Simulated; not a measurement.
## Single-point calculation, with input and output: InSe

The run: single-point calculation of InSe (8 atoms in the cell). Method and program: DFT PBEsol, scalar-relativistic, plane waves, PAW, PAW set soft_1, no spin polarisation.

The structure derives from an entry of the Crystallography Open Database. Figures and captions count atoms from 1; the log counts them from 0 in places.

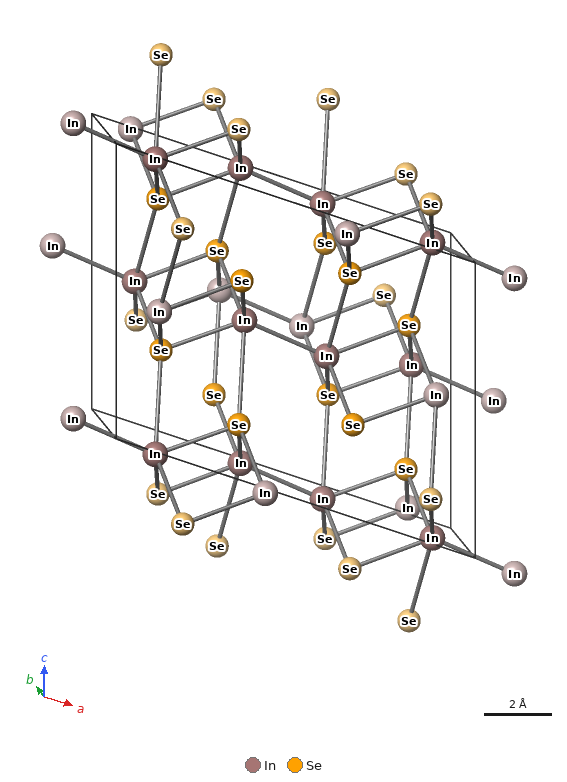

Figure 1. The input geometry (ball-and-stick view of the cell 2 times as large as that of the calculation, set on its symmetry axes, seen slightly off an axis; neighbours outside the cell are drawn fainter).

### Input
```yaml
crystal:
  lattice:
    - [0.0, -4.1107370887, 0.0]
    - [-5.8757745962, 2.0553685443, 0.0050495376]
    - [3.2103428449, 0.0, -8.5407466019]
  atoms:
    - { symbol: In, position: [0.1939129718, 0.2284384699, 0.4855631523] }
    - { symbol: In, position: [0.0345254981, 0.2284384699, 0.9855631523] }
    - { symbol: In, position: [0.8060870282, 0.7715615301, 0.0144368477] }
    - { symbol: In, position: [0.9654745019, 0.7715615301, 0.5144368477] }
    - { symbol: Se, position: [0.2828391765, 0.6906352439, 0.181288215] }
    - { symbol: Se, position: [0.4077960674, 0.6906352439, 0.681288215] }
    - { symbol: Se, position: [0.7171608235, 0.3093647561, 0.318711785] }
    - { symbol: Se, position: [0.5922039326, 0.3093647561, 0.818711785] }
basis:
  ecutwfc: 420
kpoints:
  mp_grid: { grid: [8, 8, 4] }
hamiltonian:
  xc: pbesol
  pseudopotentials: { kind: paw, paw: { folder: soft_1 } }
scf:
  occupations: { method: gaussian, width: 0.05 }
output:
  forces: true
  stress: true
  eigenvalues: true
  write_density: true
  write_potential: true
  elf: true
  volumetric_format: npy
```

Command:
```bash
dft run input.yaml --threads 4 --pin off --max-ram 8192MiB --backend cpu --events-out ev --progress --plain --runs-dir out
```

### What the program printed
```
Warning: [file] the record states the generating functional pbe (its physics header spells it `PBE`), which answers neither for hamiltonian.xc's functional nor for the pbesol family's — results may be inconsistent (PPs are generated against a specific XC)
Warning: [file] the record states the generating functional pbe (its physics header spells it `PBE`), which answers neither for hamiltonian.xc's functional nor for the pbesol family's — results may be inconsistent (PPs are generated against a specific XC)
Engine: dft, aarch64-unknown-linux-gnu
Pseudopotentials: kind: paw
Pseudopotential: In, paw, valence charge 13, recommended cutoff 420 eV (normal), [file]
Pseudopotential: Se, paw, valence charge 16, recommended cutoff 420 eV (normal), [file]
Functional definition: PBEsol
  exchange = pbesol_x
  correlation = pbesol_c
Crystal: 8 atoms, lattice volume = 206.225 Å³
Basis set: ecut = 420 eV, 4031 PW (Γ), exchange–correlation on 60×90×128 points (8 copies of the dense FFT grid, shifted against one another)
Bands: 70, of which v1, the nominal top of the filled ones, is band 58 counted from 1 (57 counted from 0)
Symmetry: 4 space group operations
Space group: C2/c (ITA 15), of the structure as read, at distance tolerance 5.9e-5 Å
k-points: 78 of 256
Non-local potential: In, projectors of the file, l = 0: 2, l = 1: 2, l = 2: 2, l = 3: 1
Non-local potential: Se, projectors of the file, l = 0: 2, l = 1: 2, l = 2: 3, l = 3: 1
PAW form: soft (Blöchl's): semilocal exchange-correlation on the pseudo side does not see the compensation charge
PAW frozen core: In, regenerated for the run's functional, and the local potential with it (the file was generated under x = pbe(κ = 0.804, μ = 0.2195149727645171), c = pbe(β = 0.06672455060314922))
PAW frozen core: Se, regenerated for the run's functional, and the local potential with it (the file was generated under x = pbe(κ = 0.804, μ = 0.2195149727645171), c = pbe(β = 0.06672455060314922))
PAW one-centre angular grid: In, 590 points (default); XC on 64 Gauss nodes
PAW one-centre angular grid: Se, 590 points (default); XC on 64 Gauss nodes
Initial density: superposition of atomic densities (chi_scale 0.1, normalization cell, long waves kept (reshape's long-wave potential 0.02 eV rms))
Initial wavefunctions: pseudopotential atomic-orbital guess
Functional: x = pbesol(κ = 0.804, μ = 0.12345679012345678), c = pbesol(β = 0.046)
SCF iter   1: F=—  HF=-43804.095418 eV  |F-HF|=—  |Δ(HF+E_count)|=         —  Δρ=4.05e-2  dr2=5.42e0  ethr=3.10e-3  ⟨swp⟩=6.1  Hψ=20645  notcnv=0  defer=10
preconditioner: auto → Resta (q_TF=auto, 2.479 Å⁻¹)  ε∞=3.4  [insulator: Δε(μ)=0.562 eV  Ē_g=14.433 eV  σ=0.050 eV  W_gap=1.00  n_scr=56 (ndim 8)  ℏωp=22.5 eV  f_vac=0.000  D(μ)=0.00/eV (n_scr^D=0)  ε∞_Penn≈3.4]
SCF iter   2: F=—  HF=-43802.687393 eV  |F-HF|=—  |Δ(HF+E_count)|=    1.41e0  Δρ=1.86e-2  dr2=1.09e0  ethr=3.10e-3  ⟨swp⟩=3.8  Hψ=9989  notcnv=0  defer=413
SCF iter   3: F=—  HF=-43802.295269 eV  |F-HF|=—  |Δ(HF+E_count)|=   3.92e-1  Δρ=3.32e-3  dr2=2.30e-2  ethr=9.42e-4  ⟨swp⟩=4.0  Hψ=10477  notcnv=0  defer=413
SCF iter   4: F=—  HF=-43802.289797 eV  |F-HF|=—  |Δ(HF+E_count)|=   5.47e-3  Δρ=1.13e-3  dr2=3.89e-3  ethr=1.98e-5  ⟨swp⟩=2.1  Hψ=11042  notcnv=0  defer=420
SCF iter   5: F=—  HF=-43802.289946 eV  |F-HF|=—  |Δ(HF+E_count)|=   1.50e-4  Δρ=3.83e-4  dr2=3.78e-4  ethr=3.35e-6  ⟨swp⟩=2.9  Hψ=8867  notcnv=0  defer=420
SCF iter   6: F=—  HF=-43802.289973 eV  |F-HF|=—  |Δ(HF+E_count)|=   2.70e-5  Δρ=9.95e-5  dr2=2.59e-5  ethr=3.26e-7  ⟨swp⟩=2.0  Hψ=9564  notcnv=0  defer=420
SCF iter   7: F=—  HF=-43802.289991 eV  |F-HF|=—  |Δ(HF+E_count)|=   1.75e-5  Δρ=2.51e-5  dr2=1.47e-6  ethr=2.24e-8  ⟨swp⟩=2.0  Hψ=9685  notcnv=0  defer=420
SCF iter   8: F=—  HF=-43802.289992 eV  |F-HF|=—  |Δ(HF+E_count)|=   9.96e-7  Δρ=5.89e-6  dr2=1.02e-7  ethr=1.26e-9  ⟨swp⟩=2.1  Hψ=7888  notcnv=0  defer=420
SCF iter   9: F=-43802.289992 eV  HF=-43802.289992 eV  |F-HF|=2.16e-9  |Δ(HF+E_count)|=   3.35e-8  Δρ=1.33e-6  dr2=3.39e-9  ethr=8.62e-11  ⟨swp⟩=14.1  Hψ=36977  notcnv=0
SCF 1 converged in 9 iterations: F = -43802.289992 eV  dr2 = 3.39e-9
  greatest PAW one-centre occupation: 1.000 electrons in one spin orbital (limit 2), on the Se atom at site 7 (counted from 0), in its partial waves of l = 2
SCF converged after 9 iterations
Free energy (F): -43802.289992 eV
Harris-Foulkes:  -43802.289992 eV  (|F-HF|=2.16e-9)
Internal energy: -43802.289992 eV  (E = F + TS)
E sigma→0 (E₀):  -43802.289992 eV
Fermi energy:    8.794375 eV
--- Per-component energies (eV) ---
  E_band       = -1674.212710
  E_kinetic    = 1317.913709
  E_local      = -15237.295025  (includes V_loc(G=0)·N_el)
  E_nonlocal   = -95.988834
  E_hartree    = 7463.178042
  E_xc         = -905.788214
  E_vxc        = -720.744224  (∫ρ·V_xc dr)
  E_paw        = -24896.247267  (= ΣΔE_a)
  E_vpaw       = -1864.453772  (= ΣTr[D̂ρ^β])
  E_aug_tail   = -0.000971  (compensation charges beyond the density's cutoff)
  E_ewald      = -11453.038853
  E_core_change = 4.977421  (= ΣΔE_core)
  E_smearing   = -0.000000  (= −TS)
  E_closure    = -0.000000  (closes the sum)
  Σ components = -43802.289992   (vs F -43802.289992, Δ=0.00e0)
--- Forces (eV/Å), atoms counted from 1 ---
  atom   1  In     0.07738700     0.24489333     0.01476371
  atom   2  In     0.07738700    -0.24489333     0.01476371
  atom   3  In    -0.07738700    -0.24489333    -0.01476371
  atom   4  In    -0.07738700     0.24489333    -0.01476371
  atom   5  Se    -0.08925607    -0.12212920     0.09799424
  atom   6  Se    -0.08925607     0.12212920     0.09799424
  atom   7  Se     0.08925607     0.12212920    -0.09799424
  atom   8  Se     0.08925607    -0.12212920    -0.09799424
  max |Σ_I F_I| component: 1.39e-17 eV/Å
--- Stress (GPa, compression-positive) ---
        0.803311       0.000000      -0.208679
        0.000000       0.661403       0.000000
       -0.208679       0.000000       1.227183
  P = ⅓ Tr σ = 0.8973 GPa (8.973 kbar)
--- Band table (eV; the first three rows and the last of 78) ---
  k-point 0: bands = ["-38.9202", "-38.9201", "-38.9198", "-38.9198", "-38.9188", "-38.9188", "-38.9175", "-38.9175", "-38.8986", "-38.8986", "-38.8985", "-38.8985", "-38.8892", "-38.8892", "-38.8890", "-38.8890", "-38.8841", "-38.8840", "-38.8840", "-38.8838", "-6.2446", "-6.2393", "-6.1223", "-6.1217", "-5.9058", "-5.9055", "-5.8725", "-5.8659", "-5.8523", "-5.8500", "-5.8361", "-5.8286", "-5.7993", "-5.7962", "-5.7279", "-5.7266", "-5.7061", "-5.6966", "-5.5739", "-5.5649", "-5.2802", "-4.2700", "-4.1374", "-3.2071", "1.9669", "3.0063", "3.6770", "4.2115", "4.6928", "5.4987", "6.1027", "6.3135", "6.3337", "6.4618", "6.6096", "6.8978", "7.1939", "8.3451", "9.3317", "10.8605", "10.8747", "11.5414", "11.6809", "11.7003", "12.6673", "12.9488", "13.7611", "14.0377", "14.1811", "14.8106"]
  k-point 1: bands = ["-38.9202", "-38.9201", "-38.9198", "-38.9198", "-38.9188", "-38.9188", "-38.9175", "-38.9175", "-38.8986", "-38.8986", "-38.8985", "-38.8985", "-38.8892", "-38.8892", "-38.8890", "-38.8890", "-38.8841", "-38.8840", "-38.8839", "-38.8838", "-6.2442", "-6.2407", "-6.1216", "-6.1214", "-5.9057", "-5.9053", "-5.8720", "-5.8694", "-5.8542", "-5.8499", "-5.8364", "-5.8302", "-5.7988", "-5.7967", "-5.7278", "-5.7270", "-5.7036", "-5.6974", "-5.5731", "-5.5668", "-5.1932", "-4.6092", "-3.8085", "-3.2802", "2.1607", "3.1433", "3.3861", "3.9705", "4.5330", "5.5412", "5.8398", "6.1302", "6.4785", "6.8037", "6.8948", "7.2090", "7.2845", "8.1219", "9.7090", "10.2565", "10.6979", "11.0695", "12.0105", "12.3532", "12.4916", "12.7959", "13.5610", "14.3927", "14.5062", "14.8133"]
  k-point 2: bands = ["-38.9201", "-38.9201", "-38.9198", "-38.9198", "-38.9188", "-38.9188", "-38.9175", "-38.9175", "-38.8986", "-38.8986", "-38.8985", "-38.8985", "-38.8892", "-38.8892", "-38.8890", "-38.8890", "-38.8840", "-38.8840", "-38.8839", "-38.8839", "-6.2429", "-6.2429", "-6.1210", "-6.1210", "-5.9054", "-5.9054", "-5.8727", "-5.8727", "-5.8525", "-5.8525", "-5.8338", "-5.8338", "-5.7977", "-5.7977", "-5.7275", "-5.7275", "-5.6998", "-5.6998", "-5.5704", "-5.5704", "-4.9541", "-4.9541", "-3.4898", "-3.4898", "2.6953", "2.6953", "3.5269", "3.5269", "4.8197", "4.8197", "6.1176", "6.1176", "6.8590", "6.8590", "7.0047", "7.0047", "7.8690", "7.8690", "10.2046", "10.2046", "10.3274", "10.3274", "12.1820", "12.1820", "12.9814", "12.9814", "13.8766", "13.8766", "14.6875", "14.6875"]
  k-point 77: bands = ["-38.9201", "-38.9201", "-38.9200", "-38.9200", "-38.9184", "-38.9184", "-38.9176", "-38.9176", "-38.8986", "-38.8986", "-38.8985", "-38.8985", "-38.8891", "-38.8891", "-38.8890", "-38.8890", "-38.8840", "-38.8840", "-38.8839", "-38.8839", "-6.2432", "-6.2432", "-6.1924", "-6.1924", "-6.0627", "-6.0627", "-5.9150", "-5.9150", "-5.8599", "-5.8599", "-5.8103", "-5.8103", "-5.7753", "-5.7753", "-5.7307", "-5.7307", "-5.7169", "-5.7169", "-5.5181", "-5.5181", "-3.9321", "-3.9321", "-3.5096", "-3.5096", "2.0745", "2.0745", "3.0952", "3.0952", "4.7391", "4.7391", "5.3928", "5.3928", "6.0045", "6.0045", "6.7141", "6.7141", "7.0815", "7.0815", "9.9320", "9.9320", "11.4009", "11.4009", "11.9174", "11.9174", "13.2780", "13.2780", "13.6968", "13.6968", "14.4647", "14.4647"]
```

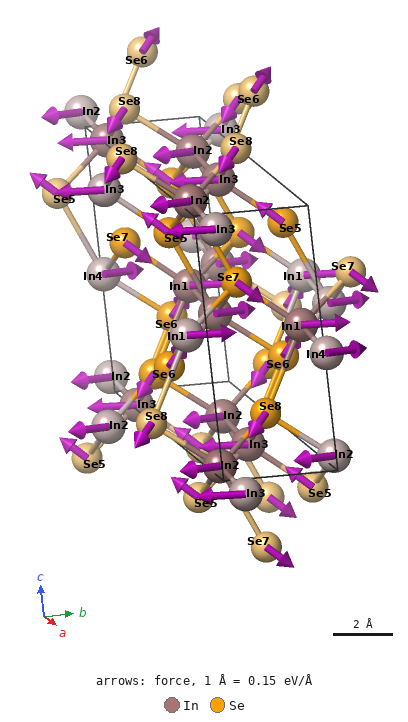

Figure 2. Forces on the atoms as pink arrows (ball-and-stick view of the cell 2 times as large as that of the calculation, set on its symmetry axes, seen slightly off an axis; neighbours outside the cell are drawn fainter; atoms are numbered from 1 in the order of the input). The largest act on all 4 In atoms (0.26 eV/Å); all 4 Se atoms (0.18 eV/Å). The geometry is not a stationary point of this energy.

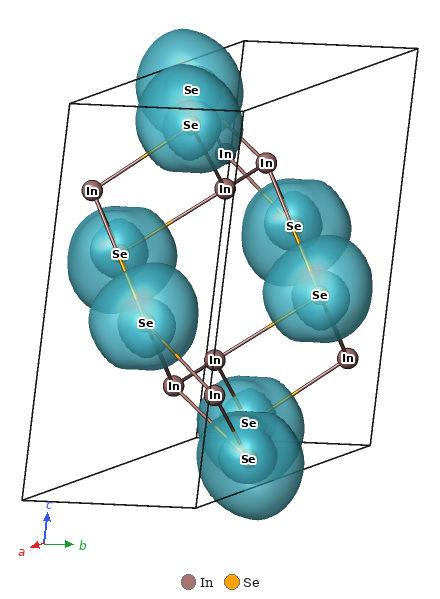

Figure 3. Isosurface of the electron localisation function at 0.7 (cyan), seen slightly off an axis. Core shells and regions of very low density are left out. Sticks mark near contacts. The outline is the cell set on symmetry axes. Values along the shortest contacts: In–Se (2.64 Å): the ELF is about 0.50 at the midpoint. In–In (2.79 Å): the ELF is about 0.55 at the midpoint. In a PAW calculation such maps are meaningful between the atoms, not at the nuclei.

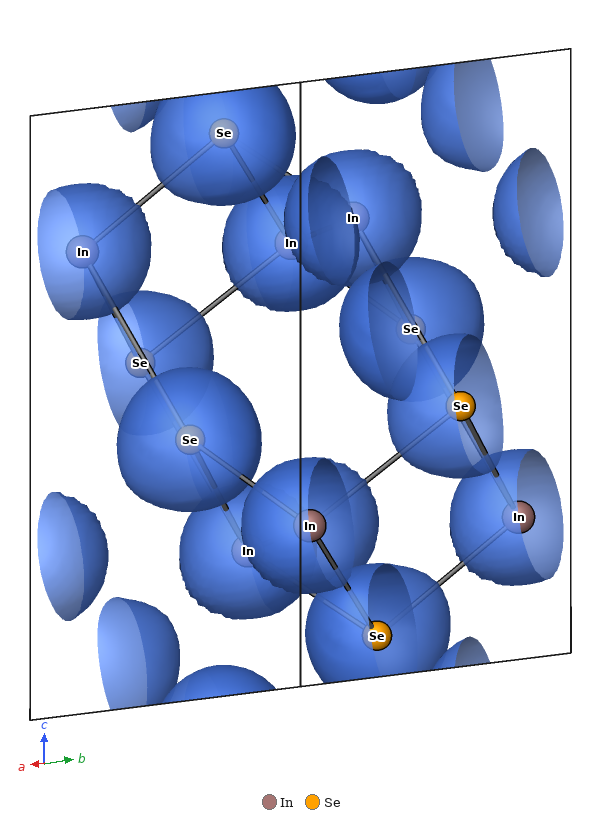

Figure 4. Isosurface of the valence electron density at 0.5 e/Å³ (blue), seen along [110]. Sticks mark near contacts. The outline is the cell set on symmetry axes. At this value the density breaks into separate islands; it holds about 80 % of the electrons treated as valence (semicore included). It is pinched off along the In–Se (2.64 Å), In–In (2.79 Å) and In–Se (2.75 Å) contacts. On the grid the lowest density along these lines, outside the cores, is 0.39 e/Å³ (In–Se, 2.64 Å), 0.33 e/Å³ (In–In, 2.79 Å) and 0.32 e/Å³ (In–Se, 2.75 Å).

### Key numbers

| quantity | value |
| --- | --- |
| outcome | converged |
| space group (tolerance 0.01 Å) | C2/c (15) |
| electrons treated | 116 |
| free energy | −43802.2900 eV |
| Fermi energy | 8.794 eV |
| gap on the k-point mesh | 0.59 eV |
| pressure | 0.90 GPa |
| largest force (length of the vector) | 0.257 eV/Å |
| hardware | 4 threads of Arm Neoverse V2, 24 GiB of memory available, shared host |
| wall time | 19 s (CPU time 75 s) |
| peak memory | 1.1 GiB |

Warnings of the run: the PAW datasets were made with another functional.
